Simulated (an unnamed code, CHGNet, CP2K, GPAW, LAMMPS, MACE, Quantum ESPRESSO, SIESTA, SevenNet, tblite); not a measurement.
**Quantum ESPRESSO on glassy 60SiO2-7Al2O3-17Li2O-17SrO (mol %) (89 atoms): settings compared**

How far do other settings of Quantum ESPRESSO move the forces in glassy 60SiO2-7Al2O3-17Li2O-17SrO (mol %) (89 atoms)? One run of the same program serves as the yardstick.

Calculated with Quantum ESPRESSO 7.5; the method is named at each step.

### Step 1. Starting point

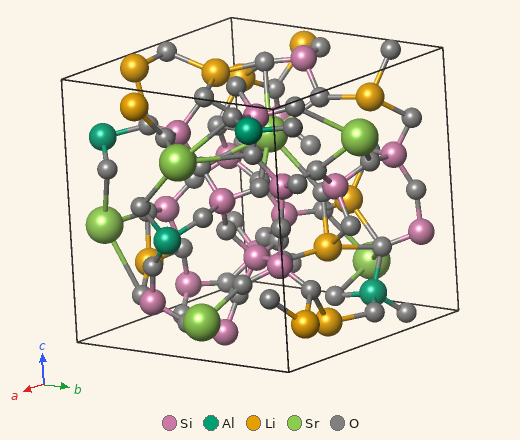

The starting structure, seen slightly off an axis (silicon pink, aluminium teal, lithium orange, strontium green, oxygen grey). Some periodic images of atoms are drawn too.

The cell holds 89 atoms: 18 Si, 4 Al, 10 Li, 5 Sr and 52 O. Cell: a = 10.427 Å, b = 10.427 Å, c = 10.427 Å, α = 90.0°, β = 90.0°, γ = 90.0°. 89 atoms (18 Si, 4 Al, 10 Li, 5 Sr, 52 O) placed at random at 2.76 g/cm³, melted at 4000 K for 10 ps at fixed volume with the Morse and Coulomb pair potential with partial charges (Pedone, Malavasi, Menziani, Cormack and Segre, J. Phys. Chem. B 110, 11780 (2006)). Quenched from 4000 K to 300 K at 50 K/ps and fixed volume, held 10 ps at zero pressure.

The yardstick, on the same geometry:

```
method                                           : Kohn-Sham DFT, PBE, SSSP efficiency 1.3.0 pseudopotentials, plane waves (Quantum ESPRESSO 7.5); sssp-pbe-1.3.0-efficiency, cutoffs 60/480 Ry, Γ point
r.m.s. force component                           : 1.466 eV/Å
longest force                                    : 6.641 eV/Å
pressure                                         : 4.549 GPa
gap (highest filled to lowest empty level) : 2.469 eV
time                                             : 2.5 min on 4 MPI ranks of Arm Neoverse V2, shared host
CPU time                                         : 10 min
```

### Step 2. PBE, sg15-1.2, 80/320 Ry

Method: Kohn-Sham DFT, PBE, SG15 1.2 norm-conserving pseudopotentials, plane waves.

Input file pw.in:

```
&control
  calculation = 'scf'
  pseudo_dir = './pseudo'
  outdir = './tmp'
  disk_io = 'none'
  tprnfor = .true.
  tstress = .true.
/
&system
  ibrav = 0
  nat = 89
  ntyp = 5
  ecutwfc = 80
  ecutrho = 320
  nosym = .true.
  occupations = 'smearing'
  smearing = 'fd'
  degauss = 0.003675
/
&electrons
  conv_thr = 4.5e-07
  electron_maxstep = 100
  mixing_beta = 0.4
  mixing_mode = 'plain'
  diagonalization = 'david'
/
ATOMIC_SPECIES
Si 28.085 Si.upf
Al 26.982 Al.upf
Li 6.940 Li.upf
Sr 87.620 Sr.upf
O 15.999 O.upf
CELL_PARAMETERS angstrom
10.42707 0.00000 0.00000
0.00000 10.42707 0.00000
0.00000 0.00000 10.42707
ATOMIC_POSITIONS crystal
Si 0.38891 0.04161 0.08190
Si 0.29699 0.19417 0.56604
Si 0.69916 0.28982 0.75808
Si 0.73877 0.70078 0.87668
Si 0.46427 0.01945 0.38343
Si 0.86860 0.26227 0.15215
Si 0.67350 0.71874 0.29614
Si 0.50936 0.47323 0.26135
Si 0.67557 0.75408 0.60240
Si 0.24135 0.39617 0.35179
Si 0.14709 0.17754 0.15864
Si 0.11655 0.83143 0.60105
Si 0.39327 0.77373 0.53880
Si 0.66792 0.43309 0.00986
Si 0.08012 0.91100 0.30871
Si 0.02659 0.22260 0.64873
Si 0.23767 0.53013 0.96169
Si 0.65497 0.44637 0.50709
Al 0.23299 0.79106 0.09924
Al 0.98641 0.86658 0.89933
Al 0.94671 0.41461 0.42158
Al 0.80603 0.02047 0.73817
Li 0.21731 0.81893 0.84280
Li 0.25154 0.23811 0.85790
Li 0.99826 0.33774 0.93347
Li 0.16285 0.64244 0.42024
Li 0.52708 0.81106 0.05870
Li 0.68895 0.09431 0.98085
Li 0.63515 0.06484 0.22692
Li 0.37030 0.70056 0.29383
Li 0.80514 0.93194 0.12936
Li 0.44846 0.28144 0.92794
Sr 0.98833 0.52138 0.74012
Sr 0.99852 0.59845 0.14368
Sr 0.83467 0.02782 0.41090
Sr 0.40471 0.48409 0.70945
Sr 0.48946 0.98309 0.77158
O 0.80434 0.47334 0.48156
O 0.43560 0.06260 0.23305
O 0.69380 0.57781 0.96748
O 0.61588 0.35708 0.88292
O 0.49598 0.09404 0.99768
O 0.51557 0.78982 0.63008
O 0.35832 0.89543 0.06582
O 0.72983 0.66710 0.72613
O 0.15136 0.14828 0.57530
O 0.57590 0.56386 0.55252
O 0.11990 0.05279 0.25948
O 0.07385 0.68495 0.59065
O 0.27356 0.84661 0.61421
O 0.75586 0.89281 0.64661
O 0.36922 0.20963 0.70025
O 0.90444 0.30349 0.30059
O 0.28641 0.32628 0.48291
O 0.69574 0.75242 0.44831
O 0.68075 0.13761 0.76631
[... 29 atom lines left out ...]
O 0.64889 0.83882 0.21215
O 0.38139 0.09263 0.48792
O 0.21374 0.27614 0.24757
O 0.86733 0.97876 0.89778
K_POINTS gamma
```

Command:

```console
$ OMP_NUM_THREADS=1 mpirun -np 4 pw.x -in pw.in > output.txt
```

The log of the run:

```text
Program PWSCF
     gamma-point specific algorithms are used
     one sub-group per band group will be used
     scalapack distributed-memory algorithm (size of sub-group:  2*  2 procs)
     Parallelization info
     sticks:   dense  smooth     PW     G-vecs:    dense   smooth      PW
     Min        2478    2478    615               184914   184914   23083
     Max        2480    2480    618               184916   184916   23090
     Sum        9917    9917   2469               739661   739661   92349
     bravais-lattice index     =            0
     lattice parameter (alat)  =      19.7043  a.u.
     unit-cell volume          =    7650.3881 (a.u.)^3
     number of atoms/cell      =           89
     number of atomic types    =            5
     number of electrons       =       508.00
     number of Kohn-Sham states=          305
     kinetic-energy cutoff     =      80.0000  Ry
     charge density cutoff     =     320.0000  Ry
     scf convergence threshold =      4.5E-07
     mixing beta               =       0.4000
     number of iterations used =            8  plain     mixing
     Exchange-correlation= PBE
                           (   1   4   3   4   0   0   0)
     crystal axes: (cart. coord. in units of alat)
               a(1) = (   1.000000   0.000000   0.000000 )
               a(2) = (   0.000000   1.000000   0.000000 )
               a(3) = (   0.000000   0.000000   1.000000 )
     reciprocal axes: (cart. coord. in units 2 pi/alat)
               b(1) = (  1.000000  0.000000  0.000000 )
               b(2) = (  0.000000  1.000000  0.000000 )
               b(3) = (  0.000000  0.000000  1.000000 )
     PseudoPot. # 1 for Si:
     Pseudo is Norm-conserving, Zval =  4.0
     PseudoPot. # 2 for Al:
     Pseudo is Norm-conserving, Zval = 11.0
     PseudoPot. # 3 for Li:
     Pseudo is Norm-conserving, Zval =  3.0
     PseudoPot. # 4 for Sr:
     Pseudo is Norm-conserving, Zval = 10.0
     PseudoPot. # 5 for O :
     Pseudo is Norm-conserving, Zval =  6.0
     atomic species   valence    mass     pseudopotential
     Si                4.00    28.08500     Si( 1.00)
     Al               11.00    26.98200     Al( 1.00)
     Li                3.00     6.94000     Li( 1.00)
     Sr               10.00    87.62000     Sr( 1.00)
     O                 6.00    15.99900     O ( 1.00)
     No symmetry found
   Cartesian axes
     number of k points=     1  Fermi-Dirac smearing, width (Ry)=  0.0037
                       cart. coord. in units 2pi/alat
        k(    1) = (   0.0000000   0.0000000   0.0000000), wk =   2.0000000
     Dense  grid:   369831 G-vectors     FFT dimensions: ( 120, 120, 120)
     Initial potential from superposition of free atoms
     starting charge     504.2609, renormalised to     508.0000
     Starting wfcs are random
     Self-consistent Calculation
     iteration #  1     ecut=    80.00 Ry     beta= 0.40
     total energy              =   -2816.99790552 Ry
     estimated scf accuracy    <      16.82154376 Ry
     iteration #  2     ecut=    80.00 Ry     beta= 0.40
     total energy              =   -2819.83564786 Ry
     estimated scf accuracy    <       0.75715247 Ry
     iteration #  3     ecut=    80.00 Ry     beta= 0.40
     total energy              =   -2819.92674768 Ry
     estimated scf accuracy    <       0.21450659 Ry
     iteration #  4     ecut=    80.00 Ry     beta= 0.40
     total energy              =   -2819.94702247 Ry
     estimated scf accuracy    <       0.03960083 Ry
     iteration #  5     ecut=    80.00 Ry     beta= 0.40
     total energy              =   -2819.94895832 Ry
     estimated scf accuracy    <       0.00327843 Ry
     iteration #  6     ecut=    80.00 Ry     beta= 0.40
     total energy              =   -2819.94946567 Ry
     estimated scf accuracy    <       0.00032166 Ry
     iteration #  7     ecut=    80.00 Ry     beta= 0.40
     total energy              =   -2819.94954563 Ry
     estimated scf accuracy    <       0.00017308 Ry
     iteration #  8     ecut=    80.00 Ry     beta= 0.40
     total energy              =   -2819.94956055 Ry
     estimated scf accuracy    <       0.00001669 Ry
     iteration #  9     ecut=    80.00 Ry     beta= 0.40
     total energy              =   -2819.94956775 Ry
     estimated scf accuracy    <       0.00000674 Ry
     iteration # 10     ecut=    80.00 Ry     beta= 0.40
     total energy              =   -2819.94956823 Ry
     estimated scf accuracy    <       0.00000069 Ry
     iteration # 11     ecut=    80.00 Ry     beta= 0.40
     End of self-consistent calculation
          k = 0.0000 0.0000 0.0000 ( 46175 PWs)   bands (ev):
   -97.0942 -96.7979 -96.5508 -96.3352 -58.6838 -58.6497 -58.6112 -58.4121
   -58.2682 -58.1952 -58.1300 -58.0206 -58.0125 -57.9076 -57.8648 -57.7579
   -40.3908 -40.3772 -39.9931 -39.9738 -39.6697 -39.5993 -39.5654 -39.4923
   -39.0767 -39.0472 -30.0172 -28.9350 -28.9345 -28.7874 -28.1634 -16.3525
   -16.2180 -16.0325 -15.7472 -15.5388 -15.4287 -15.2319 -15.0818 -15.0071
   -14.9308 -14.8760 -14.7496 -14.7182 -14.5513 -14.4899 -14.4383 -14.3656
   -14.3438 -14.2362 -14.1647 -14.1361 -14.0324 -13.9394 -13.8639 -13.7378
   -13.6825 -13.5236 -13.5108 -13.4807 -13.2163 -13.1441 -13.1172 -13.0461
   -12.9628 -12.8587 -12.7833 -12.7602 -12.6987 -12.5973 -12.5424 -12.5268
   -12.4641 -12.3228 -12.3166 -12.1583 -12.0516 -12.0143 -11.9299 -11.8736
   -11.8144 -11.7951 -11.7084 -11.6421 -11.3837 -11.0322 -11.0208 -10.9403
   -10.8413 -10.7786 -10.7542 -10.6971 -10.5380 -10.2157 -10.1736 -10.0741
[...]
10.3128  10.4129  10.4632  10.5702  10.6090  10.6662  10.6941  10.7947
    10.8682  10.9130  11.0075  11.0639  11.0943  11.1737  11.2412  11.2617
    11.4127  11.4589  11.5074  11.5644  11.6530  11.7346  11.7390  11.7979
    11.8402  11.9149  11.9389  12.0051  12.1108  12.1307  12.1666  12.2626
    12.3682  12.3932  12.4464  12.4867  12.5957  12.6157  12.6727  12.7345
    12.7622
     the Fermi energy is     6.6585 ev
!    total energy              =   -2819.94956847 Ry
     estimated scf accuracy    <       0.00000004 Ry
     smearing contrib. (-TS)   =      -0.00000000 Ry
     internal energy E=F+TS    =   -2819.94956847 Ry
     The total energy is F=E-TS. E is the sum of the following terms:
     one-electron contribution =   -1577.98148910 Ry
     hartree contribution      =     979.74297394 Ry
     xc contribution           =    -559.12670618 Ry
     ewald contribution        =   -1662.58434712 Ry
     convergence has been achieved in  11 iterations
     Forces acting on atoms (cartesian axes, Ry/au):
     atom    1 type  1   force =    -0.03722073    0.03267057    0.18077642
     atom    2 type  1   force =    -0.01966254   -0.01785691   -0.00280950
     atom    3 type  1   force =     0.06968124    0.09267454   -0.04732052
     atom    4 type  1   force =     0.06537997   -0.01525823    0.04789030
     atom    5 type  1   force =    -0.03488432   -0.05266354   -0.00621517
     atom    6 type  1   force =     0.05543259   -0.01745239    0.13771493
     atom    7 type  1   force =     0.10954516   -0.10258121   -0.01437902
     atom    8 type  1   force =     0.12556930    0.07129337    0.06180381
     atom    9 type  1   force =    -0.01231457    0.00071615    0.01431808
     atom   10 type  1   force =    -0.04163501   -0.13906830   -0.03020889
     atom   11 type  1   force =    -0.04378271   -0.10651310    0.08269028
     atom   12 type  1   force =    -0.01947550   -0.06485344    0.01705275
[...]
atom   85 type  5   force =    -0.02898151   -0.03644122   -0.06568479
     atom   86 type  5   force =    -0.01758913    0.15096265   -0.08516047
     atom   87 type  5   force =    -0.02861179    0.00512913    0.00462351
     atom   88 type  5   force =     0.03717904    0.08557152    0.04643734
     atom   89 type  5   force =    -0.04020240    0.05396943   -0.01812741
     Total force =     0.924290     Total SCF correction =     0.000331
     Computing stress (Cartesian axis) and pressure
          total   stress  (Ry/bohr**3)                   (kbar)     P=       44.97
   0.00039928  -0.00003448  -0.00006711           58.74       -5.07       -9.87
  -0.00003448   0.00037678   0.00008706           -5.07       55.43       12.81
  -0.00006711   0.00008706   0.00014095           -9.87       12.81       20.74
     Message from routine punch:
     Nothing written, as per user request (disk_io='none')
```

Elapsed: 2.1 min, on 4 MPI ranks of Arm Neoverse V2, shared host; peak memory 2.3 GiB; 8.3 min of CPU time.

Banners, paths, timers and routine set-up lines are dropped from the logs unmarked, and long logs keep their key lines alone; longer cuts are marked.

Against the reference:

- r.m.s. force component: 1.454 eV/Å
- r.m.s. difference of force components: 48.99 meV/Å
- longest difference of force vectors: 257.1 meV/Å
- force difference over r.m.s. force: 3.341 %
- slope of forces against the reference's: 0.9913
- correlation of force components: 0.9995
- gap (highest filled to lowest empty level): 2.476 eV
- gap difference: 0.0071 eV
- pressure: 4.497 GPa
- pressure difference: -0.052 GPa

Length of the force difference by element (eV/Å):

| element | atoms | mean | most |
| --- | --- | --- | --- |
| Al | 4 | 0.073 | 0.12 |
| Li | 10 | 0.0076 | 0.018 |
| O | 52 | 0.076 | 0.26 |
| Si | 18 | 0.076 | 0.16 |
| Sr | 5 | 0.0096 | 0.015 |

Levels nearest the highest filled one (eV from it): -1.41, -1.39, -1.34, -1.28, -1.23, -1.17, -1.08, -1.02, -0.85, -0.76, -0.14, 0.00, 2.48, 3.38, 3.95, 4.25, 4.32, 4.43, 4.55, 4.60, 4.69, 4.75, 4.91, 5.01.

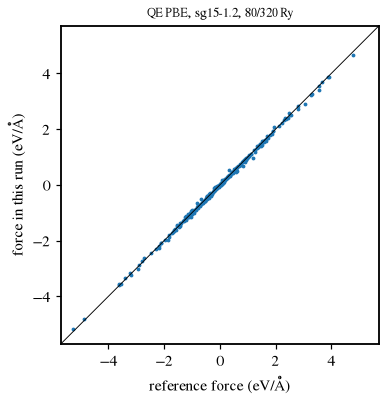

Force components against those of the reference; the line marks equality.

A closer look about Al22, one of the 4 Al atoms: 9 atoms, nearest first, numbered in the order of the input, with positions taken from that point.

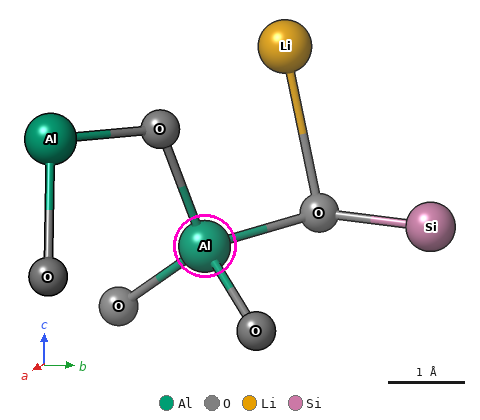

The atoms of the table, within 3.0 Å (arrows a, b, c point along x, y, z); some may hide others; the central atom is ringed.

| atom | x | y | z | distance (Å) | Fx | Fy | Fz (eV/Å) |
| --- | --- | --- | --- | --- | --- | --- | --- |
| Al22 | 0.00 | 0.00 | 0.00 | 0.00 | 1.60 | -0.18 | 1.58 |
| O51 | -0.52 | -1.33 | -0.95 | 1.72 | -1.37 | -0.52 | -1.10 |
| O61 | 1.06 | 1.00 | -0.92 | 1.73 | 0.67 | 0.46 | -1.46 |
| O56 | -1.31 | 1.22 | 0.29 | 1.81 | -1.02 | -1.98 | 1.10 |
| O89 | 0.64 | -0.43 | 1.66 | 1.84 | -1.03 | 1.39 | -0.47 |
| Li28 | -1.22 | 0.77 | 2.53 | 2.91 | 0.45 | 0.06 | -0.22 |
| Al20 | 1.88 | -1.60 | 1.68 | 2.99 | -0.90 | -0.79 | -2.08 |
| Si3 | -1.11 | 2.81 | 0.21 | 3.03 | 1.79 | 2.38 | -1.22 |
| O59 | 2.68 | -1.42 | -0.03 | 3.04 | -0.39 | 0.65 | 2.58 |

Forces lie 3.3 % from the reference's, at 0.82 times its CPU time.

(Part 1 of 2 ends here.)

[Also dropped from logs without a mark: logging warnings of Python, and SIESTA's first energy breakdown and zero terms.]

[Logs are printed without paths, hosts, clocks, repeated set-up lines and the standing remarks that a program may print on its own settings, such as how far it seeks lower states.]

[Hosts, paths, dates, database ids (printed as entryN), source tags and the programs' standing remarks are cut or masked in the printed files.]
